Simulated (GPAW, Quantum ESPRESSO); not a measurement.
## BeCo (Pm-3m): the Co K absorption edge

Aim: the near-edge shape at the Co K edge of BeCo (Pm-3m), and what the core hole does to it.

Method: X-ray absorption from dipole matrix elements to empty bands, plane-wave PAW LDA, in GPAW 26.7.0.

**1. The starting structure**

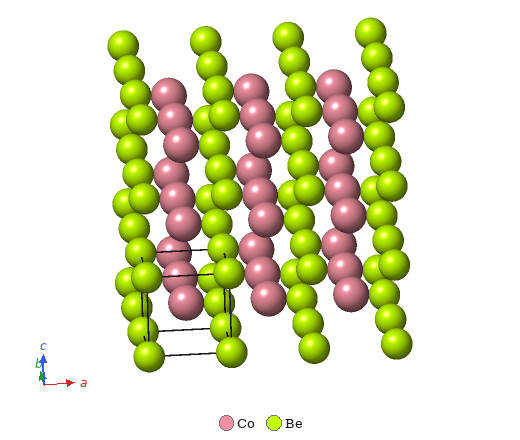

Start, viewed slightly off an axis; cobalt pink, beryllium green. 3×3×3 cells are drawn. Some periodic images of atoms are drawn too.

Coordinates:

```
Co Be
1.0
     2.60600    0.00000    0.00000
     0.00000    2.60600    0.00000
     0.00000    0.00000    2.60600
Co Be
1 1
Cartesian
  1.3030 1.3030 1.3030
  0.0000 0.0000 0.0000
```

**2. The field without a hole**

The ground state comes first: it tells whether the system has a gap, which decides how the excited electron is treated.

Input file scf.py:

```python
import numpy as np
from ase import Atoms
from ase.parallel import parprint, paropen
from gpaw import GPAW, PW, FermiDirac, Mixer, MixerDif, setup_paths
from gpaw.test import gen
setup_paths.insert(0, '.')
gen('Co', name='nch1s', xcname='LDA', corehole=(1, 0, 0), write_xml=True)
from gpaw.mpi import world
world.barrier()

atoms = Atoms('CoBe',
    cell=[[2.606, 0, 0],
     [0, 2.606, 0],
     [0, 0, 2.606]],
    scaled_positions=[[0.5, 0.5, 0.5],
     [0, 0, 0]],
    magmoms=[3.0, 0.0],
    pbc=True)
atoms.calc = calc = GPAW(legacy_gpaw=True, mode=PW(500), xc='LDA', setups={0: 'nch1s'},
    kpts={'size': (9, 9, 9), 'gamma': True}, occupations=FermiDirac(0.05),
    charge=0, mixer=MixerDif(0.05, 8, 50), maxiter=150,
    convergence={'density': 0.0001}, txt='scf.txt')
energy = atoms.get_potential_energy() + calc.get_reference_energy()
ef = calc.get_fermi_level()
out = dict(energy=energy, fermi=ef, forces=atoms.get_forces().tolist(), magmoms=atoms.get_magnetic_moments().tolist())
parprint(f'all-electron energy {energy:.4f} eV, Fermi level {ef:.4f} eV')
ev = np.array([[calc.get_eigenvalues(k, s) for k in range(len(calc.get_ibz_k_points()))] for s in range(calc.get_number_of_spins())])
out['homo'], out['lumo'], out['counts'] = ev[ev < ef].max(), ev[ev > ef].min(), sorted(set((ev < ef).sum((0, 2)).tolist()))
out['filled'] = (ev[:, 0] < ef).sum(1).tolist()
import json
with paropen('out.json', 'w') as f:
    json.dump(out, f)
```

Run with:

```console
> OMP_NUM_THREADS=1 mpirun -n 4 gpaw python scf.py
```

Numbers of over 12 decimals in the logs are rounded to 6 here.

What it wrote:

```text
Input parameters:
  convergence: {density: 0.0001}
  kpts: {gamma: True,
         size: (9, 9, 9)}
  maxiter: 150
  mixer: {backend: pulay,
          beta: 0.05,
          method: difference,
          nmaxold: 8,
          weight: 50}
  mode: {ecut: 500.0,
         name: pw}
  occupations: {fixmagmom: False,
                name: fermi-dirac,
                width: 0.05}
  setups: {0: nch1s}

Initialize ...

[... PAW data sets ...]

Reference energy: -38231.455154  # eV

Spin-polarized calculation.
Initial magnetic moment: 3.000000

[... convergence settings ...]
Symmetries present (total): 48
  [... symmetry matrices ...]

729 k-points: 9 x 9 x 9 Monkhorst-Pack grid
35 k-points in the irreducible part of the Brillouin zone
       k-points in crystal coordinates                weights
   0:     0.00000000    0.00000000    0.00000000          1/729
   1:     0.11111111    0.00000000    0.00000000          6/729
   2:     0.11111111    0.11111111    0.00000000         12/729
   3:     0.11111111    0.11111111    0.11111111          8/729
   4:     0.22222222    0.00000000    0.00000000          6/729
   5:     0.22222222    0.11111111    0.00000000         24/729
   6:     0.22222222    0.11111111    0.11111111         24/729
   7:     0.22222222    0.22222222    0.00000000         12/729
   8:     0.22222222    0.22222222    0.11111111         24/729
   9:     0.22222222    0.22222222    0.22222222          8/729
          ...
  34:     0.44444444    0.44444444    0.44444444          8/729

Wave functions: Plane wave expansion
  Cutoff energy: 500.000 eV
  Number of coefficients (min, max): 445, 461
  Pulay-stress correction: 0.000000 eV/Ang^3 (de/decut=0.000000)
  Using FFTW library
  Wavefunction extrapolation:
    Improved wavefunction reuse through dual PAW basis

Occupation numbers: Fermi-Dirac:
  width: 0.0500  # eV

Eigensolver
   Davidson(niter=2)

Densities:
  Coarse grid: 14*14*14 grid
  Fine grid: 28*28*28 grid
  Total Charge: 0.000000

Density mixing:
  Method: difference
  Backend: pulay
  Linear mixing parameter: 0.05
  old densities: 8
  Width of damping distribution: 1.1
  Damping of long wavelength oscillations: 50

[... Hamiltonian set-up ...]
Number of atoms: 2
Number of atomic orbitals: 13
Number of bands in calculation: 13
Number of valence electrons: 11
Bands to converge: occupied

... initialized

Initializing position-dependent things.

Density initialized from atomic densities
Creating initial wave functions:
  13 bands from LCAO basis set

Positions:
   0 Co     1.303000    1.303000    1.303000    ( 0.0000,  0.0000,  3.0000)
   1 Be     0.000000    0.000000    0.000000    ( 0.0000,  0.0000,  0.0000)

Unit cell:
           periodic     x           y           z      points  spacing
  1. axis:    yes    2.606000    0.000000    0.000000    14     0.1861
  2. axis:    yes    0.000000    2.606000    0.000000    14     0.1861
  3. axis:    yes    0.000000    0.000000    2.606000    14     0.1861

  Lengths:   2.606000   2.606000   2.606000
  Angles:   90.000000  90.000000  90.000000

Effective grid spacing dv^(1/3) = 0.1861

iter:   1   -13.466064                   +3.0067
iter:   2   -13.846999   -1.06  -1.52    +1.9915
iter:   3   -14.152810   -1.67  -1.71    +0.0576
iter:   4   -14.158203   -2.75  -1.85    +0.6269
iter:   5   -14.192114   -2.04  -1.84    +0.5921
iter:   6   -14.195858   -3.15  -1.95    +0.5438
iter:   7   -14.196444c  -3.73  -2.10    +0.5196
iter:   8   -14.195145c  -3.56  -2.12    +0.4717
iter:   9   -14.194105c  -4.11  -2.45    +0.4711
iter:  10   -14.195196c  -4.80  -3.42    +0.4517
iter:  11   -14.195472c  -5.81  -3.26    +0.4338
iter:  12   -14.196133c  -5.00  -3.32    +0.4036
iter:  13   -14.196509c  -4.80  -3.68    +0.3728
iter:  14   -14.196531c  -5.24  -3.38    +0.3579
iter:  15   -14.196534c  -6.14  -3.27    +0.3547
iter:  16   -14.196545c  -7.06  -3.20    +0.3545
iter:  17   -14.196474c  -5.40  -3.15    +0.3546
iter:  18   -14.196488c  -6.53  -4.20c   +0.3546
iter:  19   -14.196483c  -7.78c -3.57    +0.3547
iter:  20   -14.196469c  -6.25  -3.78    +0.3543
iter:  21   -14.196475c  -7.58c -4.37c   +0.3553

Converged after 21 iterations.

Dipole moment: (-0.000000, 0.000000, 0.000000) |e|*Ang

Total magnetic moment: (0.000000, 0.000000, 0.355305)
Local magnetic moments:
   0 Co ( 0.000000,  0.000000,  0.363836)
   1 Be ( 0.000000,  0.000000, -0.006510)

Energy contributions relative to reference atoms: (reference = -38231.455154)

Kinetic:        +10.697940
Potential:       -7.532481
External:        +0.000000
XC:             -17.372362
Entropy (-ST):   -0.016185
Local:           +0.018521
SIC:             +0.000000
--------------------------
Free energy:    -14.204568
Extrapolated:   -14.196475

Spin contamination: 0.018390 electrons
Showing only first 2 kpts
                      Up                     Down
 Kpt  Band  Eigenvalues  Occupancy  Eigenvalues  Occupancy
  0     3      8.67496    0.97939      9.07601    0.01537
  0     4      8.67496    0.97939      9.07601    0.01537
  0     5      8.67496    0.97939      9.07601    0.01537
  0     6     16.44930    0.00000     16.45784    0.00000

  1     3      8.50862    0.99924      8.89917    0.34909
  1     4      8.50862    0.99924      8.89917    0.34909
  1     5      8.68764    0.97360      9.08908    0.01188
  1     6     15.20644    0.00000     15.24306    0.00000

Fermi level: 8.86802

No gap
No difference between direct/indirect transitions

Forces in eV/Ang:
  0 Co    0.00000    0.00000    0.00000
  1 Be   -0.00000   -0.00000   -0.00000
Scalar-relativistic atomic LDA calculation for Co (Cobalt, Z=27)
Core hole in 1s state (1s occupation: 2.0)
600 radial gridpoints.
|------------------------------------------------|
|------------------------------------------------|
[... the atom generator's iteration count ...]

Energy contributions:
-------------------------
Kinetic:    +1407.487514
XC:           -56.894172
Potential:  -2741.124007
-------------------------
Total:      -1390.530665

state      eigenvalue         ekin         rmax
-----------------------------------------------
1s^2.0 :  -278.329246   360.404936        0.037
2s^2.0 :   -32.958468    66.437405        0.214
2p^6.0 :   -28.277481    64.905163        0.172
3s^2.0 :    -3.742611    14.568668        0.669
3p^6.0 :    -2.407833    12.764863        0.678
3d^7.0 :    -0.310948     8.018762        0.664
4s^2.0 :    -0.208457     1.257002        2.302
4p^0.0 :    -0.050964     0.555593        3.214
-----------------------------------------------
(units: Bohr and Hartree)

Generating PAW setup
Kinetic energy of the core from tauc = 1359.856883
Cutoffs:
rc(s)=1.900
rc(p)=2.000
rc(d)=1.900
rc(vbar)=1.710
rc(comp)=1.900
rc(nct)=2.000

Kinetic energy of the core states: 1348.842173
Charge: 0.0
Core electrons: 18.0
Valence electrons: 9.0
Pseudo-core charge: 1.122927
Shape function alpha=2.770
Pseudo-electron charge 5.474171
state    eigenvalue         norm
--------------------------------
4s(2) :    -0.208457     0.996153
*s    :     0.791543
4p(0) :    -0.050964     0.994237
*p    :     0.949036
3d(7) :    -0.310948     0.336991
*d    :     0.689052
--------------------------------

Diagonalizing with gridspacing h=0.050

state   all-electron     PAW
-------------------------------
4s:      -0.208457    -0.208580
4p:      -0.050964    -0.050994
3d:      -0.310948    -0.311607
*f:                    0.071191
-------------------------------
all-electron energy -38245.6516 eV, Fermi level 8.8680 eV
```

Run time: 8.1 s. Hardware: 4 MPI ranks of Arm Neoverse V1, shared host; peak memory 0.16 GiB; 31 s of CPU time.

The mesh shows no gap, so the system is treated as a metal and the core electron is put at the Fermi level (neutral cell).

Site moments (μB): 0.36, -0.01.

**3. Spectrum without a core hole, Co atom 1**

Without a hole the spectrum is the empty density of states of the right symmetry on the absorber, weighted by matrix elements. It needs only the small cell and serves as the baseline. The data set with a hole of occupation 0 only carries the core orbital.

The absorber has 8 Be at 2.26 Å and 6 Co at 2.61 Å (cube and octahedron, as in bcc, site symmetry m-3m).

Input file xas.py:

```python
import numpy as np
from ase import Atoms
from ase.parallel import parprint, paropen
from gpaw import GPAW, PW, FermiDirac, Mixer, MixerDif, setup_paths
from gpaw.test import gen
setup_paths.insert(0, '.')
gen('Co', name='nch1s', xcname='LDA', corehole=(1, 0, 0), write_xml=True)
from gpaw.mpi import world
world.barrier()

atoms = Atoms('CoBe',
    cell=[[2.606, 0, 0],
     [0, 2.606, 0],
     [0, 0, 2.606]],
    scaled_positions=[[0.5, 0.5, 0.5],
     [0, 0, 0]],
    magmoms=[3.0, 0.0],
    pbc=True)
atoms.calc = calc = GPAW(legacy_gpaw=True, mode=PW(500), xc='LDA', setups={0: 'nch1s'},
    kpts={'size': (13, 13, 13), 'gamma': True}, occupations=FermiDirac(0.1),
    charge=0, mixer=MixerDif(0.05, 8, 50), maxiter=150,
    convergence={'density': 0.0001}, txt='scf.txt')
energy = atoms.get_potential_energy() + calc.get_reference_energy()
ef = calc.get_fermi_level()
out = dict(energy=energy, fermi=ef, forces=atoms.get_forces().tolist(), magmoms=atoms.get_magnetic_moments().tolist())
parprint(f'all-electron energy {energy:.4f} eV, Fermi level {ef:.4f} eV')
ev = np.array([[calc.get_eigenvalues(k, s) for k in range(len(calc.get_ibz_k_points()))] for s in range(calc.get_number_of_spins())])
out['homo'], out['lumo'], out['counts'] = ev[ev < ef].max(), ev[ev > ef].min(), sorted(set((ev < ef).sum((0, 2)).tolist()))
out['filled'] = (ev[:, 0] < ef).sum(1).tolist()

from ase.units import Ha
from gpaw.xas import dipole_matrix_elements
nb = int(calc.get_number_of_electrons() / 2) + 19
top = nb
nscf = calc.fixed_density(kpts={'size': (8, 8, 8), 'gamma': True},
    convergence={'eigenstates': 1.0}, txt='nscf.txt')
nscf.diagonalize_full_hamiltonian(nbands=nb)
cell = atoms.cell.array
ops = [cell.T @ U.T @ np.linalg.inv(cell.T) for U in nscf.wfs.kd.symmetry.op_scc]
E = np.arange(-25, 34, 0.1)
fwhm = np.interp(E, [4, 25], [1.33, 3.5])
Y, X, zero, highest = 0, 0, 1e9, 1e9
for spin in range(nscf.get_number_of_spins()):
    wfs = nscf.wfs
    A = dipole_matrix_elements(wfs.setups[0])
    eps = np.zeros((wfs.kd.nibzkpts, nb))
    d = np.zeros((3, A.shape[1], wfs.kd.nibzkpts, nb), complex)
    for kpt in wfs.kpt_u:
        if kpt.s == spin and 0 in kpt.P_ani:
            eps[kpt.k] = kpt.eps_n * Ha
            d[:, :, kpt.k] = (kpt.weight * wfs.nspins / 2) ** 0.5 * np.inner(A, kpt.P_ani[0])
    world.sum(eps)
    world.sum(d)
    T = np.einsum('amkn,bmkn->abkn', d, d.conj()).real
    T = sum(np.einsum('ai,ijkn,bj->abkn', R, T, R) for R in ops) / len(ops)
    empty = eps > ef
    zero, highest = min(zero, eps[empty].min()), min(highest, eps[:, top - 1].min())
    lines = [(eps, T, empty)] if spin == 0 else lines + [(eps, T, empty)]
for eps, T, empty in lines:
    f = np.einsum('aakn->akn', T).reshape(3, -1)
    x = eps.ravel() - zero
    w = np.interp(x, E, fwhm) / 2.35482
    g = np.exp(-0.5 * ((E[:, None] - x) / w) ** 2) / (w * (2 * np.pi) ** 0.5)
    Y = Y + (f * empty.ravel()) @ g.T
    X = X + (f * ~empty.ravel()) @ g.T
out.update(E=E.round(2).tolist(), xas=Y.tolist(), xes=X.tolist(), zero=zero, valid=highest - zero, nk=len(eps), nb=nb)
for i in range(0, len(E), 10):
    parprint(f'{E[i]:7.2f}', *(f'{v:10.3e}' for v in Y[:, i]))
import json
with paropen('out.json', 'w') as f:
    json.dump(out, f)
```

Run with:

```console
> OMP_NUM_THREADS=1 mpirun -n 4 gpaw python xas.py
```

What it wrote:

```text
Input parameters:
  convergence: {density: 0.0001}
  kpts: {gamma: True,
         size: (13, 13, 13)}
  maxiter: 150
  mixer: {backend: pulay,
          beta: 0.05,
          method: difference,
          nmaxold: 8,
          weight: 50}
  mode: {ecut: 500.0,
         name: pw}
  occupations: {fixmagmom: False,
                name: fermi-dirac,
                width: 0.1}
  setups: {0: nch1s}

Initialize ...

[...]
4s:      -0.208457    -0.208580
4p:      -0.050964    -0.050994
3d:      -0.310948    -0.311607
*f:                    0.071191
-------------------------------
all-electron energy -38245.6534 eV, Fermi level 8.8802 eV
 -25.00 2.145e-254 2.145e-254 2.145e-254
 -24.00 1.416e-244 1.416e-244 1.416e-244
 -23.00 5.947e-235 5.947e-235 5.947e-235
 -22.00 1.588e-225 1.588e-225 1.588e-225
[...]
32.00  1.134e-06  1.134e-06  1.134e-06
  33.00  7.530e-07  7.530e-07  7.530e-07
[key lines of the parts left out:]
Converged after 22 iterations.
Dipole moment: (-0.000000, -0.000000, 0.000000) |e|*Ang
Free energy:    -14.231715
Fermi level: 8.88015
```

Elapsed: 17 s, on 4 MPI ranks; peak memory 0.21 GiB; 67 s of CPU time.

The Co K spectrum, Co atom 1, no core hole (energy from the lowest empty level; intensity scaled to a mean of 1 over the first 20 eV):

```
E (eV)  intensity
  -2.0       0.00
  -0.5       0.13
   1.0       0.49
   2.5       0.76
   4.0       0.70
   5.5       0.40
   7.0       0.92
   8.5       0.89
  10.0       0.94
  11.5       0.85
  13.0       0.83
  14.5       0.99
  16.0       1.39
  17.5       1.65
  19.0       2.06
  20.5       2.43
  22.0       2.40
  23.5       2.63
  25.0       2.75
  26.5       2.15
  28.0       2.00
  29.5       3.50
  31.0       4.19
```

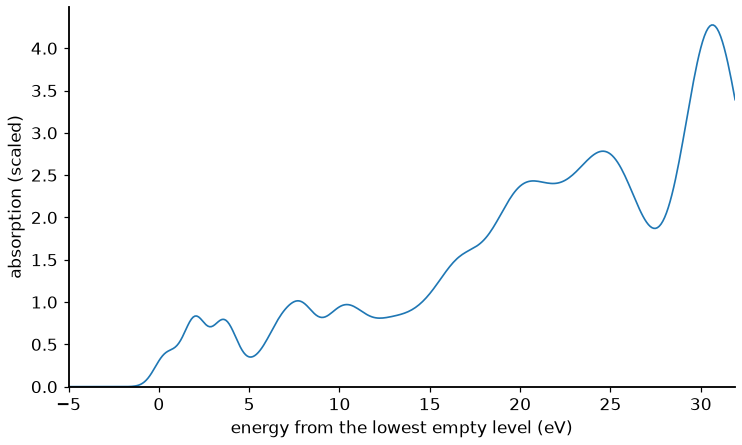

The Co K edge, Co atom 1, no core hole: main maxima at 7.7, 10.4 and 24.6 eV.

Main maxima below 30 eV (height): 2.1 eV (0.83), 3.6 eV (0.80), 7.7 eV (1.01), 10.4 eV (0.97) and 24.6 eV (2.78). A K edge sees empty p states, which here mix into the lowest empty bands, so that weight starts at the zero.

The same matrix elements for filled bands give the Co K emission of Co atom 1 (ground-state approximation; energy from the lowest empty level, largest value 1):

```csv
E (eV),emission
-24.0,0.00
-22.5,0.00
-21.0,0.00
-19.5,0.00
-18.0,0.00
-16.5,0.00
-15.0,0.00
-13.5,0.00
-12.0,0.00
-10.5,0.00
-9.0,0.03
-7.5,0.14
-6.0,0.33
-4.5,0.71
-3.0,1.00
-1.5,0.83
0.0,0.31
1.5,0.00
3.0,0.00
```

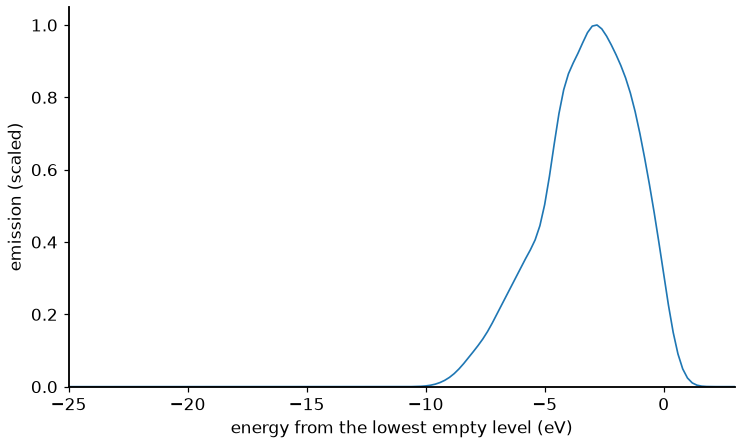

X-ray emission from the filled bands.

Emission maxima: -2.8 eV (1.00).

**4. Supercell without a hole, the energy reference**

The photon energy needs a difference of total energies, so the cell and mesh of the coming hole run are first run without a hole.

scf.py: that of step 2 with these lines changed.

```diff
@@ -10,12 +10,28 @@
 
-atoms = Atoms('CoBe',
-    cell=[[2.606, 0, 0],
-     [0, 2.606, 0],
-     [0, 0, 2.606]],
-    scaled_positions=[[0.5, 0.5, 0.5],
-     [0, 0, 0]],
-    magmoms=[3.0, 0.0],
+atoms = Atoms('Co9Be9',
+    cell=[[2.606, 0, 5.212],
+     [-5.212, 2.606, 0],
+     [0, -5.212, 2.606]],
+    scaled_positions=[[0.38888889, 0.94444444, 0.72222222],
+     [0.83333333, 0.16666667, 0.83333333],
+     [0.72222222, 0.61111111, 0.05555556],
+     [0.61111111, 0.05555556, 0.27777778],
+     [0.27777778, 0.38888889, 0.94444444],
+     [0.5, 0.5, 0.5],
+     [0.16666667, 0.83333333, 0.16666667],
+     [0.05555556, 0.27777778, 0.38888889],
+     [0.94444444, 0.72222222, 0.61111111],
+     [0, 0, 0],
+     [0.44444444, 0.22222222, 0.11111111],
+     [0.33333333, 0.66666667, 0.33333333],
+     [0.22222222, 0.11111111, 0.55555556],
+     [0.88888889, 0.44444444, 0.22222222],
+     [0.11111111, 0.55555556, 0.77777778],
+     [0.77777778, 0.88888889, 0.44444444],
+     [0.66666667, 0.33333333, 0.66666667],
+     [0.55555556, 0.77777778, 0.88888889]],
+    magmoms=[3.0, 3.0, 3.0, 3.0, 3.0, 3.0, 3.0, 3.0, 3.0, 0.0, 0.0, 0.0, 0.0, 0.0, 0.0, 0.0, 0.0, 0.0],
     pbc=True)
 atoms.calc = calc = GPAW(legacy_gpaw=True, mode=PW(500), xc='LDA', setups={0: 'nch1s'},
-    kpts={'size': (9, 9, 9), 'gamma': True}, occupations=FermiDirac(0.05),
+    kpts={'size': (3, 3, 3), 'gamma': True}, occupations=FermiDirac(0.1),
     charge=0, mixer=MixerDif(0.05, 8, 50), maxiter=150,
```

Run with:

```console
> OMP_NUM_THREADS=1 mpirun -n 4 gpaw python scf.py
```

What it wrote:

```text
Input parameters:
  convergence: {density: 0.0001}
  kpts: {gamma: True,
         size: (3, 3, 3)}
  maxiter: 150
  mixer: {backend: pulay,
          beta: 0.05,
          method: difference,
          nmaxold: 8,
          weight: 50}
  mode: {ecut: 500.0,
         name: pw}
  occupations: {fixmagmom: False,
                name: fermi-dirac,
                width: 0.1}
  setups: {0: nch1s}

Initialize ...

[...]
*s    :     0.791543
4p(0) :    -0.050964     0.994237
*p    :     0.949036
3d(7) :    -0.310948     0.336991
*d    :     0.689052
--------------------------------

Diagonalizing with gridspacing h=0.050

state   all-electron     PAW
-------------------------------
4s:      -0.208457    -0.208580
4p:      -0.050964    -0.050994
3d:      -0.310948    -0.311607
*f:                    0.071191
-------------------------------
all-electron energy -344210.7101 eV, Fermi level 8.8794 eV
[key lines of the parts left out:]
Converged after 26 iterations.
Dipole moment: (-0.000002, 0.000002, -0.000002) |e|*Ang
Free energy:   -127.937268
Fermi level: 8.87944
```

It took 2.1 min on 4 MPI ranks; peak memory 0.47 GiB.

Reference energy: -344210.710 eV with the cores included.

(Part 1 of 2 ends here.)

[Banner, clock and machine lines of the logs are left out without a mark of their own.]

[Logs are printed without paths, hosts, clocks, repeated set-up lines and the standing remarks that a program may print on its own settings, such as how far it seeks lower states.]

[Hosts, paths, dates, database ids (printed as entryN), source tags and the programs' standing remarks are cut or masked in the printed files.]

[Lists of maxima count a maximum above −3 eV only where it reaches 4 % of the highest in the window and stands out from its surroundings by 2 % of it (1.5 % where it reaches 55 %); shoulders and weaker maxima are passed over, and of the rest the first, up to two pre-edge ones and the few strongest are named.]

[This study's Quantum ESPRESSO runs used version 7.5.]
